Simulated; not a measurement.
# PS₂ (doublet): wave-function methods side by side at distance S1–P2 = 2.294 Å, cc-pVDZ, part 2 of 2

Gaussian basis; cc-pVDZ, core rule «outside noble gas», up to 15 orbitals frozen. The steps go on from the part before.

## 8. CCSDT(Q) on UHF

in.yaml reads:

```yaml
crystal:
  periodic: [false, false, false]
  atoms:
    - {symbol: S, position_ang: [0.000000, -0.351893, 1.982685]}
    - {symbol: P, position_ang: [0.000000, 0.569476, -0.118152]}
    - {symbol: S, position_ang: [0.000000, -0.198202, -1.868554]}
basis:
  gaussian: {orbitals: cc-pVDZ}
magnetization: {spin_polarized: true, initial_magnetization: 1}
correlation: {method: ccsdt_q, electrons: outside_noble_gas}
```

The run is started by

```bash
$ dft run in.yaml --threads 1 --pin off --events-out ev --progress --plain --max-ram 2393MiB
```

Log, shortened:

```text
Functional definition: HF
  name "HF"
  cite "Fock, Z. Phys. 61, 126 (1930) doi:10.1007/BF01340294"
  parent pbe
[...]
1030 factors; integrals over basis functions are off by at most 1.1e-7 eV
[...]
mean field -30905.95130045 eV, -1135.7727614853 hartree, gradient 2.0e-6 eV, S^2 0.914968; 30 other end points of the search recorded, 0 dependent functions left out
determinant -30905.95130045 eV, -1135.7727614853 hartree, with singles and doubles -30916.44476926 eV, -1136.1583893515 hartree
determinant -30905.67249450 eV, -1135.7625155558 hartree, with singles and doubles -30915.93397737 eV, -1136.1396180957 hartree
determinant -30905.54469480 eV, -1135.7578190034 hartree, with singles and doubles -30916.04378675 eV, -1136.1436535161 hartree
determinant -30905.49989587 eV, -1135.7561726731 hartree, with singles and doubles -30915.91449624 eV, -1136.1389021774 hartree
[...]
determinant -30905.47834922 eV, -1135.7553808481 hartree, with singles and doubles -30916.26011383 eV, -1136.1516033895 hartree
determinant -30905.47340964 eV, -1135.7551993221 hartree, with singles and doubles -30916.33178531 eV, -1136.1542372676 hartree
determinant -30905.45161712 eV, -1135.7543984616 hartree, with singles and doubles -30916.32961539 eV, -1136.1541575248 hartree
15 core orbitals not correlated: weight in the atoms' cores, before any rotation towards them, 1.000 or more for the frozen orbitals, at most 0.000 for the correlated occupied ones
reference -30905.95130045 eV, -1135.7727614853 hartree; 9, 8 occupied and 30, 31 virtual orbitals, 1030 factors
second order -9.37193988 eV of doubles, -0.00000000 eV of singles
cycle   1  -9.88935063 eV  change   -5.2e-1 eV  update   1.5e-1
[...]
cycle  34  -11.18505666 eV  change   -1.0e-6 eV  update   4.0e-7
perturbative correction -0.09969893 eV, -0.0036638680 hartree
Total energy: -30917.23605604 eV, -1136.1874686041 hartree
```

Run time: 2.7 min. Hardware: 1 thread of Arm Neoverse V1, shared host; peak memory 0.83 GiB.

From the report: ⟨S²⟩ of the determinant 0.915 (pure doublet: 0.75); correlation -11.2848 eV; T1 0.085; largest double amplitude 0.12.

## 9. CASSCF and MRCISD+Q, 3 electrons in 3 orbitals

Changes to in.yaml since step 8:

```diff
@@ -8,3 +8,3 @@
   gaussian: {orbitals: cc-pVDZ}
-magnetization: {spin_polarized: true, initial_magnetization: 1}
-correlation: {method: ccsdt_q, electrons: outside_noble_gas}
+magnetization: {spin_polarized: false, initial_magnetization: 1}
+correlation: {method: fic_mrcisd_q, electrons: outside_noble_gas, active_space: {window: {electrons: 3, orbitals: 3}}}
```

The command is unchanged.

Log, shortened:

```text
Functional definition: HF
  name "HF"
  cite "Fock, Z. Phys. 61, 126 (1930) doi:10.1007/BF01340294"
  parent pbe
[...]
579 factors; integrals over basis functions are off by at most 9.2e-4 eV
[...]
mean field -30905.80844235 eV, -1135.7675115468 hartree, gradient 6.1e-6 eV, S^2 0.750000; 16 other end points of the search recorded, 0 dependent functions left out
reference -30905.80844235 eV, -1135.7675115468 hartree; 24, 23 occupied and 30, 31 virtual orbitals, 579 factors
state -30906.35763865 eV, -1135.7876941388 hartree
contracted CI cycle   1: correlation 0.00000000 eV, 0.0000000000 hartree, residual 2.32e1 eV
contracted CI cycle   2: correlation -8.50866284 eV, -0.3126875918 hartree, residual 3.84e0 eV
contracted CI cycle   3: correlation -8.78816792 eV, -0.3229592143 hartree, residual 1.02e0 eV
[...]
contracted CI cycle   3: correlation -8.83737747 eV, -0.3247676320 hartree, residual 1.25e0 eV
contracted CI cycle   4: correlation -8.87234645 eV, -0.3260527180 hartree, residual 4.63e-1 eV
contracted CI cycle   5: correlation -8.87836555 eV, -0.3262739161 hartree, residual 1.95e-1 eV
contracted CI cycle   6: correlation -8.87925482 eV, -0.3263065961 hartree, residual 6.46e-2 eV
contracted CI cycle   7: correlation -8.87934811 eV, -0.3263100244 hartree, residual 2.31e-2 eV
contracted CI cycle   8: correlation -8.87936035 eV, -0.3263104742 hartree, residual 8.68e-3 eV
contracted CI cycle   9: correlation -8.87936207 eV, -0.3263105373 hartree, residual 3.41e-3 eV
contracted CI cycle  10: correlation -8.87936234 eV, -0.3263105475 hartree, residual 1.42e-3 eV
state -30906.18395451 eV, -1135.7813113642 hartree; corrected -30916.54762455 eV, -1136.1621692137 hartree
state -30906.35763865 eV, -1135.7876941388 hartree; corrected -30916.62850053 eV, -1136.1651413509 hartree
Total energy: -30916.62850053 eV, -1136.1651413509 hartree
```

It took 13 s on 1 thread of Arm Neoverse V1, shared host.

From the report: 5 determinants; active occupations 1.91, 1.00, 0.09.

## 10. CASSCF and NEVPT2, 3 electrons in 3 orbitals

Changes to in.yaml since step 9:

```diff
@@ -9,2 +9,2 @@
 magnetization: {spin_polarized: false, initial_magnetization: 1}
-correlation: {method: fic_mrcisd_q, electrons: outside_noble_gas, active_space: {window: {electrons: 3, orbitals: 3}}}
+correlation: {method: sc_nevpt2, electrons: outside_noble_gas, active_space: {window: {electrons: 3, orbitals: 3}}}
```

The command is unchanged.

Log, shortened:

```text
Functional definition: HF
  name "HF"
  cite "Fock, Z. Phys. 61, 126 (1930) doi:10.1007/BF01340294"
  parent pbe
[...]
579 factors; integrals over basis functions are off by at most 9.2e-4 eV
[...]
mean field -30905.80844235 eV, -1135.7675115468 hartree, gradient 6.1e-6 eV, S^2 0.750000; 16 other end points of the search recorded, 0 dependent functions left out
reference -30905.80844235 eV, -1135.7675115468 hartree; 24, 23 occupied and 30, 31 virtual orbitals, 579 factors
state -30906.35763865 eV, -1135.7876941388 hartree
state -30906.35763865 eV, -1135.7876941388 hartree; corrected -30915.48100291 eV, -1136.1229715915 hartree
state -30906.18395451 eV, -1135.7813113642 hartree
state -30906.18395451 eV, -1135.7813113642 hartree; corrected -30915.14255374 eV, -1136.1105338136 hartree
state -30906.35763865 eV, -1135.7876941388 hartree; corrected -30915.48100291 eV, -1136.1229715915 hartree
Total energy: -30915.48100291 eV, -1136.1229715915 hartree
```

Run time: 11 s. Hardware: 1 thread of Arm Neoverse V1, shared host.

From the report: 5 determinants; active occupations 1.91, 1.00, 0.09.

## 11. CASSCF and MRCISD+Q, 13 electrons in 10 orbitals

Changes to in.yaml since step 10:

```diff
@@ -9,2 +9,2 @@
 magnetization: {spin_polarized: false, initial_magnetization: 1}
-correlation: {method: sc_nevpt2, electrons: outside_noble_gas, active_space: {window: {electrons: 3, orbitals: 3}}}
+correlation: {method: fic_mrcisd_q, electrons: outside_noble_gas, active_space: {window: {electrons: 13, orbitals: 10}, shells: [{species: P, l: s, shell: 3}, {species: P, l: p, shell: 3}, {species: S, l: p, shell: 3}]}}
```

Launched as before.

Log, shortened:

```text
Functional definition: HF
  name "HF"
  cite "Fock, Z. Phys. 61, 126 (1930) doi:10.1007/BF01340294"
  parent pbe
[...]
1030 factors; integrals over basis functions are off by at most 1.1e-7 eV
[...]
mean field -30905.80856550 eV, -1135.7675160728 hartree, gradient 2.5e-6 eV, S^2 0.750000; 16 other end points of the search recorded, 0 dependent functions left out
reference -30905.80856550 eV, -1135.7675160728 hartree; 24, 23 occupied and 30, 31 virtual orbitals, 1030 factors
state -30908.36013694 eV, -1135.8612845936 hartree
contracted CI cycle   1: correlation 0.00000000 eV, 0.0000000000 hartree, residual 2.19e1 eV
contracted CI cycle   2: correlation -7.45810723 eV, -0.2740803853 hartree, residual 3.86e0 eV
contracted CI cycle   3: correlation -7.70462775 eV, -0.2831398475 hartree, residual 7.69e-1 eV
contracted CI cycle   4: correlation -7.71439761 eV, -0.2834988830 hartree, residual 1.78e-1 eV
contracted CI cycle   5: correlation -7.71491052 eV, -0.2835177324 hartree, residual 4.14e-2 eV
contracted CI cycle   6: correlation -7.71493723 eV, -0.2835187138 hartree, residual 9.92e-3 eV
contracted CI cycle   7: correlation -7.71493870 eV, -0.2835187677 hartree, residual 2.42e-3 eV
contracted CI cycle   8: correlation -7.71493879 eV, -0.2835187710 hartree, residual 5.98e-4 eV
state -30908.36013694 eV, -1135.8612845936 hartree; corrected -30917.09233145 eV, -1136.1821868228 hartree
Total energy: -30917.09233145 eV, -1136.1821868228 hartree
Checks for a lower state left out: starts, orbital_swaps
```

Wall time 15 s (1 thread of Arm Neoverse V1, shared host); peak memory 0.57 GiB.

From the report: 12,656 determinants; active occupations 1.98, 1.97, 1.96, 1.95, 1.93, 1.92, 1.04, 0.13, 0.08, 0.03.

## 12. CASSCF and NEVPT2, 13 electrons in 10 orbitals

in.yaml reads:

```yaml
crystal:
  periodic: [false, false, false]
  atoms:
    - {symbol: S, position_ang: [0.000000, -0.351893, 1.982685]}
    - {symbol: P, position_ang: [0.000000, 0.569476, -0.118152]}
    - {symbol: S, position_ang: [0.000000, -0.198202, -1.868554]}
basis:
  gaussian: {orbitals: cc-pVDZ}
magnetization: {spin_polarized: false, initial_magnetization: 1}
correlation: {method: sc_nevpt2, electrons: outside_noble_gas, active_space: {window: {electrons: 13, orbitals: 10}, shells: [{species: P, l: s, shell: 3}, {species: P, l: p, shell: 3}, {species: S, l: p, shell: 3}]}}
```

Same command.

Log, shortened:

```text
Functional definition: HF
  name "HF"
  cite "Fock, Z. Phys. 61, 126 (1930) doi:10.1007/BF01340294"
  parent pbe
[...]
1030 factors; integrals over basis functions are off by at most 1.1e-7 eV
[...]
mean field -30905.80856550 eV, -1135.7675160728 hartree, gradient 2.5e-6 eV, S^2 0.750000; 16 other end points of the search recorded, 0 dependent functions left out
reference -30905.80856550 eV, -1135.7675160728 hartree; 24, 23 occupied and 30, 31 virtual orbitals, 1030 factors
state -30908.36013694 eV, -1135.8612845936 hartree
state -30908.36013694 eV, -1135.8612845936 hartree; corrected -30915.63919387 eV, -1136.1287850020 hartree
Total energy: -30915.63919387 eV, -1136.1287850020 hartree
Checks for a lower state left out: starts, orbital_swaps
```

Wall time 12 s (1 thread of Arm Neoverse V1, shared host).

From the report: 12,656 determinants; active occupations 1.98, 1.97, 1.96, 1.95, 1.93, 1.92, 1.04, 0.13, 0.08, 0.03.

## 13. How many determinants matter

Natural occupations of the CASSCF valence state about the gap (report; correlated orbitals 3 to 10): 1.956, 1.949, 1.927, 1.923, 1.042, 0.129, 0.085, 0.033. The count of effectively unpaired electrons, Σ n²(2 − n)², is 1.15; a single determinant of this spin has 1.

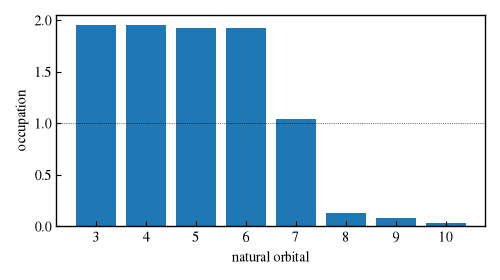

Natural occupations of the CASSCF valence state.

## 14. All levels against the top one

No level here is safe as a reference; RCCSDT(Q) serves as a yardstick only. Rows without a time come out of other runs: HF, MP2 and CCSD of CCSD(T), CCSDT of CCSDT(Q), CASSCF and MRCISD of the multireference runs.

Differences are taken before rounding.

```csv
method,energy from the lowest RHF (kJ/mol),from RCCSDT(Q) (kJ/mol),time
RHF,0.0,+1100.7,
UHF,-13.8,+1087.0,
RMP2,-936.4,+164.4,
UMP2,-918.0,+182.7,
CISD,-886.1,+214.7,12 s
RCCSD,-1029.5,+71.2,
UCCSD,-1029.3,+71.5,
RCCSD(T),-1084.3,+16.4,26 s
UCCSD(T),-1082.9,+17.9,54 s
BCCD(T),-1086.8,+13.9,25 s
RCCSDT,-1093.0,+7.7,
UCCSDT,-1093.0,+7.8,
RCCSDT(Q),-1100.7,0,2.1 min
UCCSDT(Q),-1102.6,-1.9,2.7 min
CASSCF pair,-53.0,+1047.8,
NEVPT2 pair,-933.3,+167.5,11 s
MRCISD pair,-903.4,+197.3,
MRCISD+Q pair,-1044.0,+56.8,13 s
CASSCF valence,-246.2,+854.5,
NEVPT2 valence,-948.5,+152.2,12 s
MRCISD valence,-990.6,+110.2,
MRCISD+Q valence,-1088.7,+12.0,15 s
```

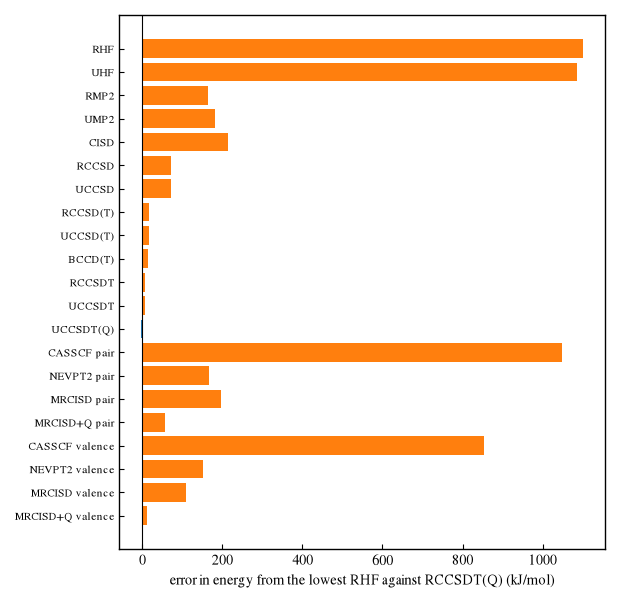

How far each level lands from RCCSDT(Q).

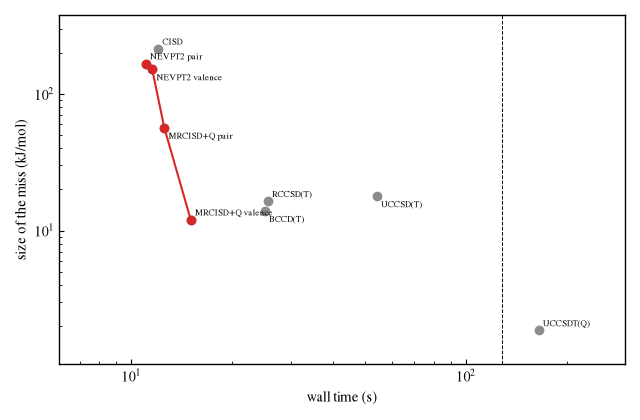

Accuracy for the time spent; red marks the levels that beat every quicker one drawn (of those quicker than the yardstick), and the dashed line is the time of RCCSDT(Q). Times are from a shared host.

## 15. Outcome

The summary covers parts 1 to 2.

| quantity | value |
| --- | --- |
| RCCSDT(Q) below the RHF energy | -11.4084 eV |
| RMP2 from RCCSDT(Q) | +164.4 kJ/mol |
| UMP2 from RCCSDT(Q) | +182.7 kJ/mol |
| RCCSD from RCCSDT(Q) | +71.2 kJ/mol |
| RCCSD(T) from RCCSDT(Q) | +16.4 kJ/mol |
| UCCSD(T) from RCCSDT(Q) | +17.9 kJ/mol |
| UCCSDT(Q) from RCCSDT(Q) | -1.9 kJ/mol |
| NEVPT2 pair from RCCSDT(Q) | +167.5 kJ/mol |
| MRCISD+Q pair from RCCSDT(Q) | +56.8 kJ/mol |
| NEVPT2 valence from RCCSDT(Q) | +152.2 kJ/mol |
| T1 diagnostic | 0.054 |
| effectively unpaired electrons | 1.15 |

**Reading.** RCCSD(T) misses by +16.4 kJ/mol, 1.5 % of the correlation energy. The occupations are near whole numbers, but T1 = 0.054 shows that the orbitals relax strongly. Warnings: spin contamination; large T1 diagnostic.
